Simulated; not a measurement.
**Single-point calculation, with input and output: Sr2CuO3 (part 1 of 3)**

- system: Sr2CuO3 (Immm, 6 atoms in the cell)
- method: DFT r2SCAN+U+J, scalar-relativistic, plane waves, PAW, U = 4 eV, J = 0.5 eV on Cu atom 3 d, spin-polarised

The structure derives from an entry of the Crystallography Open Database. It belongs to a series of runs on one base structure; here: random orbitals: harmonics, high filling. Figures and captions count atoms from 1; the log counts them from 0 in places.

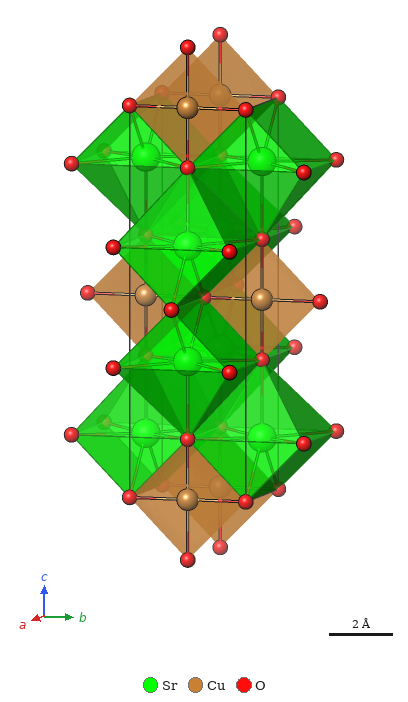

The input geometry (polyhedral view of the cell 2 times as large as that of the calculation, set on its symmetry axes, seen slightly off an axis; polyhedra are completed across the faces of the cell). An atom can appear more than once, as a periodic image.

### The input
```yaml
crystal:
  lattice:
    - [-1.74250012, 1.95600014, 6.34400044]
    - [1.74250012, -1.95600014, 6.34400044]
    - [1.74250012, 1.95600014, -6.34400044]
  atoms:
    - { symbol: Sr, position: [0.1476, 0.6476, 0.5] }
    - { symbol: Sr, position: [0.8524, 0.3524, 0.5] }
    - { symbol: Cu, position: [0.5, 0.0, 0.5], spin: 1.0 }
    - { symbol: O, position: [0.346, 0.846, 0.5] }
    - { symbol: O, position: [0.654, 0.154, 0.5] }
    - { symbol: O, position: [0.0, 0.0, 0.0] }
basis:
  ecutwfc: 500
  ecutrho_ratio: 4
kpoints:
  mp_grid: { grid: [7, 7, 7] }
hamiltonian:
  xc: r2scan
  hubbard:
    sites:
      - { site: 2, l: d, u: 4.0, j: 0.5, starting_ns: [{ spin: up, occupation_matrix: s2up }, { spin: down, occupation_matrix: s2down }] }
    occupation_matrices:
      s2up:
        matrix:
          - [0.97, 0.0, 0.0, 0.0, 0.0]
          - [0.0, 0.97, 0.0, 0.0, 0.0]
          - [0.0, 0.0, 0.97, 0.0, 0.0]
          - [0.0, 0.0, 0.0, 0.97, 0.0]
          - [0.0, 0.0, 0.0, 0.0, 0.97]
      s2down:
        matrix:
          - [0.97, 0.0, 0.0, 0.0, 0.0]
          - [0.0, 0.02, 0.0, 0.0, 0.0]
          - [0.0, 0.0, 0.97, 0.0, 0.0]
          - [0.0, 0.0, 0.0, 0.97, 0.0]
          - [0.0, 0.0, 0.0, 0.0, 0.97]
    ns_hold: { iters: 5 }
scf:
  occupations: { method: gaussian, width: 0.05 }
  lower_state_search: "off"
  max_iter: 150
output:
  forces: true
  stress: true
  eigenvalues: true
  populations: true
  hubbard: { sites: [{ site: 2, l: d }] }
  write_density: true
  write_potential: true
  elf: true
  volumetric_format: npy
magnetization:
  spin_polarized: true
```

Command:
```bash
dft run input.yaml --threads 8 --pin off --max-ram 12288MiB --backend cpu --events-out ev --progress --plain --runs-dir out
```

### What the program printed
```
basis.fft_grid_basis auto: the FFT boxes are laid along the combinations [[1, -1, 0], [0, 1, 0], [0, 1, 1]] of the cell's own vectors, 5.239, 6.864 and 3.485 Å long. The dense box has 40×54×27 points. Along the cell's own vectors, as sized, it would have 54×54×54, 2.70 times as many. Of the 8 symmetry operations that the crystal satisfies within crystal.symmetry.tolerance (time reversal apart; of a slab, those that keep its plane) the dense box along the cell's own vectors carries 8, and the one as laid loses 6 of those. basis.fft_grid_basis: typed keeps the cell's own vectors: state it where this run's energies or levels are differenced outside the engine with another run's, or held beside a run that keeps those vectors. Those combinations have planes normal to reciprocal vector 3, as the cell's own vectors have. Each planar average written beside output.write_density, output.write_potential has a row for each plane of the box: 27. The volumetric files lie along those combinations, not along the cell's own vectors: a cube or XSF file states them, and fields.json those of NumPy files.
Sr: projections on atomic orbitals take those of the free atom [Ar 3d10] 4s2 4p6 5s2, of charge +0.00 (hamiltonian.pseudopotentials.projection_atoms); the dataset's partial waves leave at most 2.8e-6 of an orbital's norm unspanned inside its sphere
Cu: projections on atomic orbitals take those of the free atom [Ne] 3s2 3p6 3d10 4s1, of charge +0.00 (hamiltonian.pseudopotentials.projection_atoms); the dataset's partial waves leave at most 2.0e-6 of an orbital's norm unspanned inside its sphere
O: projections on atomic orbitals take those of the free atom [He] 2s2 2p4, of charge +0.00 (hamiltonian.pseudopotentials.projection_atoms); the dataset's partial waves leave at most 1.9e-8 of an orbital's norm unspanned inside its sphere
Engine: dft, aarch64-unknown-linux-gnu
Pseudopotentials: kind: paw
Pseudopotential: Sr, paw, valence charge 10, recommended cutoff 500 eV (meta_gga), Sr.paw
Pseudopotential: Cu, paw, valence charge 19, recommended cutoff 500 eV (meta_gga), Cu.paw
Pseudopotential: O, paw, valence charge 6, recommended cutoff 500 eV (meta_gga), O.paw
Functional definition: r2SCAN
  parameter k0 = 0.174
  parameter k1 = 0.065
  parameter a1 = 4.9479
  exchange = r2scan_x(k0 = k0, k1 = k1, a1 = a1)
  correlation = r2scan_c
Crystal: 6 atoms, lattice volume = 86.490 Å³
Basis set: ecut = 500 eV, 2207 PW (Γ), FFT grids on a1−a2, a2, a2+a3, exchange–correlation on 160×216×108 points (64 copies of the dense FFT grid, shifted against one another)
Bands: 35, of which v1, the nominal top of the filled ones, is band 29 counted from 1 (28 counted from 0)
Symmetry: 8 space group operations
Space group: Immm (ITA 71), of the structure as read, at distance tolerance 4.4e-5 Å
Magnetic group: BNS 71.533 (UNI 631), of the structure as read, at distance tolerance 4.4e-5 Å
k-points: 64 of 343
Non-local potential: Sr, projectors of the file, l = 0: 3, l = 1: 2, l = 2: 2
Non-local potential: Cu, projectors of the file, l = 0: 3, l = 1: 2, l = 2: 3, l = 3: 1
Non-local potential: O, projectors of the file, l = 0: 2, l = 1: 2, l = 2: 1
PAW form: soft (Blöchl's): semilocal exchange-correlation on the pseudo side does not see the compensation charge
PAW frozen core: Sr, regenerated for the run's functional (the file was generated under x = pbe(κ = 0.804, μ = 0.2195149727645171), c = pbe(β = 0.06672455060314922))
PAW frozen core: Cu, regenerated for the run's functional (the file was generated under x = pbe(κ = 0.804, μ = 0.2195149727645171), c = pbe(β = 0.06672455060314922))
PAW frozen core: O, regenerated for the run's functional (the file was generated under x = pbe(κ = 0.804, μ = 0.2195149727645171), c = pbe(β = 0.06672455060314922))
PAW one-centre angular grid: Sr, 302 points (default); XC on 160 Gauss nodes
PAW one-centre angular grid: Cu, 590 points (default); XC on 160 Gauss nodes
PAW one-centre angular grid: O, 302 points (default); XC on 160 Gauss nodes
Initial density: superposition of atomic densities (chi_scale 0.1, normalization cell, long waves kept (reshape's long-wave potential 0.07 eV rms))
Starting moments: Σ|m| = 1 μB on 1 of 6 sites
Initial wavefunctions: pseudopotential atomic-orbital guess
Functional: x = r2scan, c = r2scan; τ floored in thin density (d = 2e-4 eV/Å³)
```

Time and hardware: the run behind this (6 atoms in its input) took 38 s of wall time on 8 threads of Arm Neoverse V1, with a peak memory of 1.2 GiB. The host was shared, and the program was a development build.
